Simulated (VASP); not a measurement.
# MnS: convergence with the SCF solver and smearing, part 2 of 4

A convergence test on MnS: the SCF solver and smearing. The series runs use PBE. The start is a computed cell from the Materials Project.

VASP 6.6.1; PBE, spin-polarised from a ferromagnetic start; plane waves and PAW (Mn_pv, S).

Still holding for the runs below: The magnetic state follows from one typed start and may not be the lowest.

So far. Step 4 (SCF solver: ALGO = VeryFast): Against the first of the series the energy stays within 0.01 meV an atom and the pressure within 0.01 GPa, after 24 cycles in 59 s. Step 5 (SCF solver: ALGO = All): Against the first of the series the energy stays within 0.01 meV an atom; the pressure moves by +0.01 GPa, after 19 cycles in 54 s.

**6. SCF solver: ALGO = Damped**

The input, INCAR:

```
SYSTEM = MnS
PREC = Accurate
ENCUT = 400
EDIFF = 1E-06
NELM = 100
ISMEAR = -1
SIGMA = 0.05
LREAL = .FALSE.
ALGO = Damped
GGA = PE
NBANDS = 32
ISPIN = 2
MAGMOM = 4 4 0 0
LASPH = .TRUE.
LMAXMIX = 4
LORBIT = 11
LWAVE = .FALSE.
LCHARG = .FALSE.
KPAR = 4
ISIF = 2
```

The input, POSCAR:

```
MnS
1.0
   -3.6599920274      0.0000000000      0.0000000000
    1.8299960137     -3.1696460735      0.0000000000
    1.8299960137      1.0565486912      5.9418405555
Mn S
2 2
Direct
    0.0000000000      0.0000000000      0.0000000000
    0.0000000000      0.5000000000      0.5000000000
    0.4999991000      0.7499995500      0.2499986500
    0.5000009000      0.2500004500      0.7500013500
```

The input, KPOINTS:

```
Automatic mesh
0
Gamma
9 9 9
0 0 0
```

Potentials, in the order of the species: Mn_pv and S (PBE family, release 64).

Command:

```bash
mpirun -np 4 vasp_std
```

The log of the run:

```text
[... set-up lines as in an earlier step ...]
 entering main loop
       N       E                     dE             d eps       ncg     rms           ort
DAV:   1     0.491301939851E+03    0.49130E+03   -0.16945E+04  2720   0.119E+03
DAV:   2     0.777246383477E+02   -0.41358E+03   -0.39279E+03  2720   0.392E+02
DAV:   3    -0.144159172518E+02   -0.92141E+02   -0.86722E+02  2720   0.178E+02
DAV:   4    -0.290378547647E+02   -0.14622E+02   -0.14228E+02  2720   0.727E+01
[...]
DMP:  21    -0.281610106936E+02   -0.35403E-05   -0.69187E-05  2720   0.206E-04  -0.874E-05
DMP:  22    -0.281610149779E+02   -0.42843E-05   -0.22374E-05  2720   0.419E-05   0.367E-05
DMP:  23    -0.281610158437E+02   -0.86583E-06   -0.69335E-06  2720   0.225E-05  -0.136E-05
 final diagonalization occupied
   1 F= -.28161016E+02 E0= -.28153776E+02  d E =-.144791E-01  mag=     9.3103
```

The job ended after 50 s (4 MPI ranks of Intel Xeon 6975P-C (Granite Rapids), shared host; peak memory 2 GiB).

OUTCAR, selected parts (step 6):

```text
  Total       -0.9684734     -0.9684734     -0.7535260      0.0000000     -0.0000000      0.0000000
  in kB      -22.5105650    -22.5105650    -17.5144665      0.0000000     -0.0000000      0.0000000
  external PRESSURE =     -20.8451989 kB  Pullay stress =       0.0000000 kB

 POSITION                                       TOTAL-FORCE (eV/Angst)
 -----------------------------------------------------------------------------------
      0.00000      0.00000      0.00000        -0.000000     -0.000000     -0.000000
      1.83000     -1.05655      2.97092        -0.000000     -0.000000      0.000000
      0.00000     -2.11310      1.48545         0.000000      0.000000     -0.000000
     -0.00000      0.00000      4.45639         0.000000      0.000000     -0.000000
 -----------------------------------------------------------------------------------
    total drift:                                0.000000      0.000000      0.000000

  FREE ENERGIE OF THE ION-ELECTRON SYSTEM (eV)
  ---------------------------------------------------
  free  energy   TOTEN  =       -28.1610158437 eV

  energy  without entropy=      -28.1465367582  energy(sigma->0) =      -28.15377630

[... 3 parts as in an earlier step ...]

[... 1 further part left out ...]
[key lines of the parts left out:]
E-fermi :   6.9402
```

Against the first of the series the energy stays within 0.01 meV an atom; the pressure moves by +0.02 GPa, after 23 cycles in 50 s.

**7. SCF solver: AMIX = 0.1, BMIX = 0.01**

Changes to INCAR since step 6:

```diff
@@ -8,3 +8,3 @@
 LREAL = .FALSE.
-ALGO = Damped
+ALGO = Normal
 GGA = PE
@@ -20 +20,3 @@
 ISIF = 2
+AMIX = 0.1
+BMIX = 0.01
```

POSCAR is that of step 6.

KPOINTS is that of step 6.

Command:

```bash
mpirun -np 4 vasp_std
```

The log of the run:

```text
[... set-up lines as in an earlier step ...]
 entering main loop
       N       E                     dE             d eps       ncg     rms          rms(c)
[... 5 cycles as in an earlier step ...]
DAV:   6    -0.289845258583E+02    0.14514E+01   -0.10076E+00 12456   0.100E+01    0.144E+01
DAV:   7    -0.281796661473E+02    0.80486E+00   -0.22427E+00 12792   0.143E+01    0.123E+01
DAV:   8    -0.281900480449E+02   -0.10382E-01   -0.40704E-01 11320   0.304E+00    0.945E+00
DAV:   9    -0.281644202746E+02    0.25628E-01   -0.34052E-02 12680   0.127E+00    0.646E+00
[...]
DAV:  16    -0.281610184204E+02    0.18957E-04   -0.28494E-05 13408   0.556E-02    0.102E-01
DAV:  17    -0.281610160630E+02    0.23574E-05   -0.27290E-05 12296   0.228E-02    0.164E-02
DAV:  18    -0.281610166957E+02   -0.63267E-06   -0.12031E-06  9448   0.909E-03
   1 F= -.28161017E+02 E0= -.28153780E+02  d E =-.144741E-01  mag=     9.3102
```

It took 43 s on 4 MPI ranks; peak memory 1.2 GiB; 2.8 min of CPU time.

OUTCAR, selected parts (step 7):

```text
  Total       -0.9845159     -0.9845159     -0.7697541      0.0000000     -0.0000000      0.0000000
  in kB      -22.8834454    -22.8834454    -17.8916614      0.0000000     -0.0000000      0.0000000
  external PRESSURE =     -21.2195174 kB  Pullay stress =       0.0000000 kB

 POSITION                                       TOTAL-FORCE (eV/Angst)
 -----------------------------------------------------------------------------------
      0.00000      0.00000      0.00000        -0.000000      0.000000     -0.000000
      1.83000     -1.05655      2.97092         0.000000     -0.000000      0.000000
      0.00000     -2.11310      1.48545         0.000000     -0.000000     -0.000000
     -0.00000      0.00000      4.45639         0.000000     -0.000000     -0.000000
 -----------------------------------------------------------------------------------
    total drift:                                0.000000      0.000000      0.000000

  FREE ENERGIE OF THE ION-ELECTRON SYSTEM (eV)
  ---------------------------------------------------
  free  energy   TOTEN  =       -28.1610166957 eV

  energy  without entropy=      -28.1465426356  energy(sigma->0) =      -28.15377967

[... 3 parts as in an earlier step ...]

[... 1 further part left out ...]
[key lines of the parts left out:]
E-fermi :   6.9404
```

Against the first of the series the energy stays within 0.01 meV an atom; the pressure moves by -0.02 GPa, after 18 cycles in 43 s.

**8. SCF solver: AMIX = 0.8**

Changes to INCAR since step 7:

```diff
@@ -20,3 +20,2 @@
 ISIF = 2
-AMIX = 0.1
-BMIX = 0.01
+AMIX = 0.8
```

POSCAR is that of step 7.

KPOINTS is that of step 7.

Command:

```bash
mpirun -np 4 vasp_std
```

The log of the run:

```text
[... set-up lines as in an earlier step ...]
 entering main loop
       N       E                     dE             d eps       ncg     rms          rms(c)
[... 5 cycles as in an earlier step ...]
DAV:   6    -0.385729469735E+02   -0.81370E+01   -0.44878E+01 11984   0.674E+01    0.470E+01
DAV:   7    -0.274504353952E+02    0.11123E+02   -0.57185E+01 12096   0.607E+01    0.119E+01
DAV:   8    -0.281134196644E+02   -0.66298E+00   -0.37462E+00 12096   0.127E+01    0.742E+00
DAV:   9    -0.278660538592E+02    0.24737E+00   -0.77510E-01 12664   0.729E+00    0.492E+00
[...]
DAV:  22    -0.281610152499E+02    0.20710E-05   -0.50590E-07  6464   0.482E-03    0.159E-03
DAV:  23    -0.281610165764E+02   -0.13265E-05   -0.52013E-08  5736   0.165E-03    0.399E-04
DAV:  24    -0.281610163313E+02    0.24513E-06   -0.25070E-08  5672   0.838E-04
   1 F= -.28161016E+02 E0= -.28153779E+02  d E =-.144745E-01  mag=     9.3105
```

Wall time 48 s (4 MPI ranks); peak memory 1.2 GiB; 3.1 min of CPU time.

From OUTCAR (step 8):

```text
  Total       -0.9762622     -0.9762622     -0.7612932      0.0000000     -0.0000000      0.0000000
  in kB      -22.6916019    -22.6916019    -17.6950020      0.0000000     -0.0000000      0.0000000
  external PRESSURE =     -21.0260686 kB  Pullay stress =       0.0000000 kB

 POSITION                                       TOTAL-FORCE (eV/Angst)
 -----------------------------------------------------------------------------------
      0.00000      0.00000      0.00000        -0.000000     -0.000000      0.000000
      1.83000     -1.05655      2.97092         0.000000      0.000000     -0.000000
      0.00000     -2.11310      1.48545         0.000000     -0.000000      0.000000
     -0.00000      0.00000      4.45639        -0.000000     -0.000000      0.000000
 -----------------------------------------------------------------------------------
    total drift:                                0.000000      0.000000      0.000000

  FREE ENERGIE OF THE ION-ELECTRON SYSTEM (eV)
  ---------------------------------------------------
  free  energy   TOTEN  =       -28.1610163313 eV

  energy  without entropy=      -28.1465418637  energy(sigma->0) =      -28.15377910

[... 3 parts as in an earlier step ...]

[... 1 further part left out ...]
[key lines of the parts left out:]
E-fermi :   6.9403
```

Against the first of the series the energy stays within 0.01 meV an atom and the pressure within 0.01 GPa, after 24 cycles in 48 s.

**9. SCF solver: IMIX = 1, AMIX = 0.2**

Changes to INCAR since step 8:

```diff
@@ -20,2 +20,3 @@
 ISIF = 2
-AMIX = 0.8
+IMIX = 1
+AMIX = 0.2
```

POSCAR is that of step 8.

KPOINTS is that of step 8.

Command:

```bash
mpirun -np 4 vasp_std
```

The log of the run:

```text
[... set-up lines as in an earlier step ...]
 entering main loop
       N       E                     dE             d eps       ncg     rms          rms(c)
[... 5 cycles as in an earlier step ...]
DAV:   6    -0.284378640210E+02    0.19981E+01   -0.29000E+00 12264   0.172E+01    0.136E+01
DAV:   7    -0.282369979615E+02    0.20087E+00   -0.86267E-01 13936   0.634E+00    0.111E+01
DAV:   8    -0.282072865738E+02    0.29711E-01   -0.11006E-01 13176   0.186E+00    0.910E+00
DAV:   9    -0.281884719508E+02    0.18815E-01   -0.14808E-02 12192   0.770E-01    0.729E+00
[...]
DAV:  22    -0.281610056861E+02    0.69796E-05   -0.84364E-06 11456   0.238E-02    0.324E-01
DAV:  23    -0.281610040042E+02    0.16819E-05   -0.55073E-06 11568   0.191E-02    0.255E-01
DAV:  24    -0.281610047974E+02   -0.79326E-06   -0.35959E-06 10920   0.154E-02
   1 F= -.28161005E+02 E0= -.28153759E+02  d E =-.144906E-01  mag=     9.3098
```

It took 39 s on 4 MPI ranks; peak memory 1.2 GiB; 2.6 min of CPU time.

Parts of OUTCAR (step 9):

```text
  Total       -0.8097984     -0.8097984     -0.5948856      0.0000000     -0.0000000      0.0000000
  in kB      -18.8224263    -18.8224263    -13.8271328      0.0000000     -0.0000000      0.0000000
  external PRESSURE =     -17.1573285 kB  Pullay stress =       0.0000000 kB

 POSITION                                       TOTAL-FORCE (eV/Angst)
 -----------------------------------------------------------------------------------
      0.00000      0.00000      0.00000         0.000000     -0.000000     -0.000000
      1.83000     -1.05655      2.97092         0.000000      0.000000      0.000000
      0.00000     -2.11310      1.48545        -0.000000      0.000000     -0.000000
     -0.00000      0.00000      4.45639        -0.000000      0.000000     -0.000000
 -----------------------------------------------------------------------------------
    total drift:                                0.000000      0.000000      0.000000

  FREE ENERGIE OF THE ION-ELECTRON SYSTEM (eV)
  ---------------------------------------------------
  free  energy   TOTEN  =       -28.1610047974 eV

  energy  without entropy=      -28.1465141900  energy(sigma->0) =      -28.15375949

 magnetization (x)
# of ion       s       p       d       tot
------------------------------------------
    1        0.052   0.040   4.122   4.214
    2        0.052   0.040   4.122   4.214
    3        0.027   0.075   0.000   0.102
    4        0.027   0.075   0.000   0.102
--------------------------------------------------
tot          0.158   0.229   8.244   8.631

[... 2 parts as in an earlier step ...]

[... 1 further part left out ...]
[key lines of the parts left out:]
E-fermi :   6.9402
```

Against the first of the series the energy stays within 0.01 meV an atom; the pressure moves by +0.39 GPa, after 24 cycles in 39 s.

**10. The SCF solver series as a table**

This step: convergence of PBE results with the solver; plane waves and PAW (VASP 6.6.1).

Derived from the runs above.

Differences are taken from the run with ALGO = Normal. Results of the series, by row:

| setting | status | energy less the reference (meV/atom) | pressure (GPa) | moment (μB) | SCF cycles | wall time (s) |
| --- | --- | --- | --- | --- | --- | --- |
| ALGO = Normal | converged | 0 | -2.106 | 9.31 | 16 | 38 |
| ALGO = Fast | converged | -2.95e-4 | -2.096 | 9.311 | 16 | 45 |
| ALGO = VeryFast | converged | 5.75e-5 | -2.106 | 9.31 | 24 | 59 |
| ALGO = All | converged | -3.25e-4 | -2.1 | 9.31 | 19 | 54 |
| ALGO = Damped | converged | 5.15e-4 | -2.085 | 9.31 | 23 | 50 |
| AMIX = 0.1, BMIX = 0.01 | converged | -3.27e-4 | -2.122 | 9.31 | 18 | 43 |
| AMIX = 0.8 | converged | -1.85e-4 | -2.103 | 9.31 | 24 | 48 |
| IMIX = 1, AMIX = 0.2 | converged | 0.004718 | -1.716 | 9.31 | 24 | 39 |

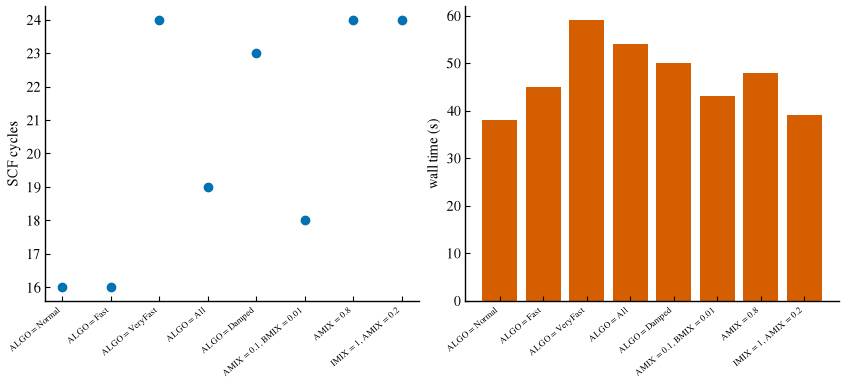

The SCF cycles and the wall time by setting.

**11. Smearing: ISMEAR = 0, SIGMA = 0.01**

This step: PBE, spin-polarised from a ferromagnetic start; plane waves and PAW (Mn_pv, S) (VASP 6.6.1).

Smearing steadies the sum over the Fermi surface at the price of an entropy term.

Changes to INCAR since step 9:

```diff
@@ -5,4 +5,4 @@
 NELM = 100
-ISMEAR = -1
-SIGMA = 0.05
+ISMEAR = 0
+SIGMA = 0.01
 LREAL = .FALSE.
@@ -20,3 +20 @@
 ISIF = 2
-IMIX = 1
-AMIX = 0.2
```

POSCAR is that of step 9.

KPOINTS is that of step 9.

Command:

```bash
mpirun -np 4 vasp_std
```

The log of the run:

```text
[... set-up lines as in an earlier step ...]
 entering main loop
       N       E                     dE             d eps       ncg     rms          rms(c)
DAV:   1     0.337455014086E+03    0.33746E+03   -0.17896E+04 11768   0.108E+03
DAV:   2    -0.794407707238E+01   -0.34540E+03   -0.32530E+03 11416   0.337E+02
DAV:   3    -0.300168541553E+02   -0.22073E+02   -0.21718E+02 13208   0.928E+01
DAV:   4    -0.304184771488E+02   -0.40162E+00   -0.40123E+00 11696   0.129E+01
DAV:   5    -0.304257555182E+02   -0.72784E-02   -0.72777E-02 13216   0.188E+00    0.166E+01
DAV:   6    -0.282742643380E+02    0.21515E+01   -0.11635E+01 12088   0.346E+01    0.151E+01
DAV:   7    -0.281529877274E+02    0.12128E+00   -0.18778E+00 11736   0.143E+01    0.880E+00
DAV:   8    -0.281592124322E+02   -0.62247E-02   -0.98466E-02 12344   0.209E+00    0.488E+00
DAV:   9    -0.281510739522E+02    0.81385E-02   -0.36469E-02 11712   0.151E+00    0.770E-01
DAV:  10    -0.281540653199E+02   -0.29914E-02   -0.75971E-03 12016   0.563E-01    0.199E-01
DAV:  11    -0.281544359574E+02   -0.37064E-03   -0.97790E-04 11752   0.195E-01    0.117E-01
DAV:  12    -0.281544800712E+02   -0.44114E-04   -0.22060E-04 12152   0.676E-02    0.979E-02
DAV:  13    -0.281545025863E+02   -0.22515E-04   -0.18040E-05 11824   0.244E-02    0.593E-02
DAV:  14    -0.281545093947E+02   -0.68084E-05   -0.90854E-06 11560   0.193E-02    0.165E-02
DAV:  15    -0.281545095317E+02   -0.13698E-06   -0.40068E-06 12240   0.105E-02
   1 F= -.28154510E+02 E0= -.28154496E+02  d E =-.262578E-04  mag=     9.3261
```

It took 33 s on 4 MPI ranks; peak memory 1.2 GiB; 2.2 min of CPU time.

OUTCAR, selected parts (step 11):

```text
   NELECT =      38.0000    total number of electrons

 E-fermi :   6.9384

 spin component 1
 k-point     1 :       0.0000    0.0000    0.0000
  band No.  band energies     occupation
    ...
     18       4.0840      1.00000
     19       4.4809      1.00000
     20       4.9990      1.00000
     21       4.9990      1.00000
     22       5.0477      1.00000
     23       7.3993      0.00000
     24       7.3993      0.00000
     25       8.8158      0.00000
     26       9.7169      0.00000
     27      12.2780      0.00000
    ...

 k-point     2 :       0.1111   -0.0000    0.0000
  band No.  band energies     occupation
    ...
     20       4.5374      1.00000
     21       5.4394      1.00000
     22       5.4707      1.00000
     23       6.7730      1.00000
     24       6.9342      0.72146
     25       9.5857      0.00000
     26      10.4654      0.00000
     27      11.8342      0.00000
     28      12.9592      0.00000
     29      14.5860      0.00000
    ...

  Total       -0.9501621     -0.9501621     -0.7307535     -0.0000000     -0.0000000      0.0000000
  in kB      -22.0849477    -22.0849477    -16.9851580     -0.0000000     -0.0000000      0.0000000
  external PRESSURE =     -20.3850178 kB  Pullay stress =       0.0000000 kB

 POSITION                                       TOTAL-FORCE (eV/Angst)
 -----------------------------------------------------------------------------------
      0.00000      0.00000      0.00000        -0.000000     -0.000000      0.000000
      1.83000     -1.05655      2.97092        -0.000000      0.000000     -0.000000
      0.00000     -2.11310      1.48545         0.000000      0.000000      0.000000
     -0.00000      0.00000      4.45639         0.000000      0.000000      0.000000
 -----------------------------------------------------------------------------------
    total drift:                                0.000000      0.000000      0.000000

  FREE ENERGIE OF THE ION-ELECTRON SYSTEM (eV)
  ---------------------------------------------------
  free  energy   TOTEN  =       -28.1545095317 eV

  energy  without entropy=      -28.1544832739  energy(sigma->0) =      -28.15449640

 magnetization (x)
# of ion       s       p       d       tot
------------------------------------------
    1        0.052   0.040   4.127   4.219
    2        0.052   0.040   4.127   4.219
    3        0.027   0.076   0.000   0.103
    4        0.027   0.076   0.000   0.103
--------------------------------------------------
tot          0.159   0.231   8.254   8.644

[... 8 parts as in an earlier step ...]

[... 14 further parts left out ...]
```

This step gave:

- SCF cycles: 15
- free energy (TOTEN): -28.15 eV
- Fermi energy: 6.938 eV
- pressure: -2.039 GPa
- moment of the cell, from the last line of the log: 9.326 μB

The series starts at -7.0386 eV an atom and -2.04 GPa, after 15 cycles in 33 s. The entropy term T·S comes to 0.01 meV an atom in size.

**12. Smearing: ISMEAR = 0, SIGMA = 0.05**

Changes to INCAR since step 11:

```diff
@@ -6,3 +6,3 @@
 ISMEAR = 0
-SIGMA = 0.01
+SIGMA = 0.05
 LREAL = .FALSE.
```

POSCAR is that of step 11.

KPOINTS is that of step 11.

Command:

```bash
mpirun -np 4 vasp_std
```

The log of the run:

```text
[... set-up lines as in an earlier step ...]
 entering main loop
       N       E                     dE             d eps       ncg     rms          rms(c)
DAV:   1     0.337453511408E+03    0.33745E+03   -0.17896E+04 11768   0.108E+03
DAV:   2    -0.794520418332E+01   -0.34540E+03   -0.32528E+03 11416   0.337E+02
DAV:   3    -0.300181270045E+02   -0.22073E+02   -0.21719E+02 13208   0.928E+01
DAV:   4    -0.304197672819E+02   -0.40164E+00   -0.40119E+00 11696   0.129E+01
[...]
DAV:  14    -0.281551739831E+02   -0.13836E-04   -0.11388E-05 11472   0.213E-02    0.205E-02
DAV:  15    -0.281551752798E+02   -0.12967E-05   -0.41163E-06 12168   0.110E-02    0.350E-03
DAV:  16    -0.281551754542E+02   -0.17435E-06   -0.20333E-07  6168   0.286E-03
   1 F= -.28155175E+02 E0= -.28154288E+02  d E =-.177467E-02  mag=     9.3353
```

Run time: 32 s. Hardware: 4 MPI ranks; peak memory 1.2 GiB.

From OUTCAR (step 12):

```text
  Total       -0.9242208     -0.9242208     -0.7039648      0.0000000     -0.0000000      0.0000000
  in kB      -21.4819854    -21.4819854    -16.3624996      0.0000000     -0.0000000      0.0000000
  external PRESSURE =     -19.7754901 kB  Pullay stress =       0.0000000 kB

 POSITION                                       TOTAL-FORCE (eV/Angst)
 -----------------------------------------------------------------------------------
      0.00000      0.00000      0.00000         0.000000     -0.000000      0.000000
      1.83000     -1.05655      2.97092         0.000000      0.000000     -0.000000
      0.00000     -2.11310      1.48545        -0.000000      0.000000      0.000000
     -0.00000      0.00000      4.45639        -0.000000      0.000000      0.000000
 -----------------------------------------------------------------------------------
    total drift:                                0.000000      0.000000      0.000000

  FREE ENERGIE OF THE ION-ELECTRON SYSTEM (eV)
  ---------------------------------------------------
  free  energy   TOTEN  =       -28.1551754542 eV

  energy  without entropy=      -28.1534007888  energy(sigma->0) =      -28.15428812

 magnetization (x)
# of ion       s       p       d       tot
------------------------------------------
    1        0.052   0.040   4.129   4.222
    2        0.052   0.040   4.129   4.222
    3        0.027   0.077   0.000   0.104
    4        0.027   0.077   0.000   0.104
--------------------------------------------------
tot          0.159   0.234   8.259   8.651

[... 2 parts as in an earlier step ...]

[... 1 further part left out ...]
[key lines of the parts left out:]
E-fermi :   6.9399
```

Against the run before the energy at zero width moves by +0.05 meV an atom and the pressure by +0.06 GPa, after 16 cycles in 32 s. The entropy term T·S comes to 0.44 meV an atom in size.

(Continued in part 3 of 4.)

[Lines on the potential files, build, host, timing and source positions are cut from VASP's logs without a mark.]

[Logs are printed without paths, hosts, clocks, repeated set-up lines and the standing remarks that a program may print on its own settings, such as how far it seeks lower states.]

[Hosts, paths, dates, database ids (printed as entryN), source tags and the programs' standing remarks are cut or masked in the printed files.]

[A measured line is paired with the nearest computed mode of its activity, which favours agreement.]

[In band tables of VASP the shares of atoms and orbitals are scaled to a sum of 1 inside the atoms' spheres.]
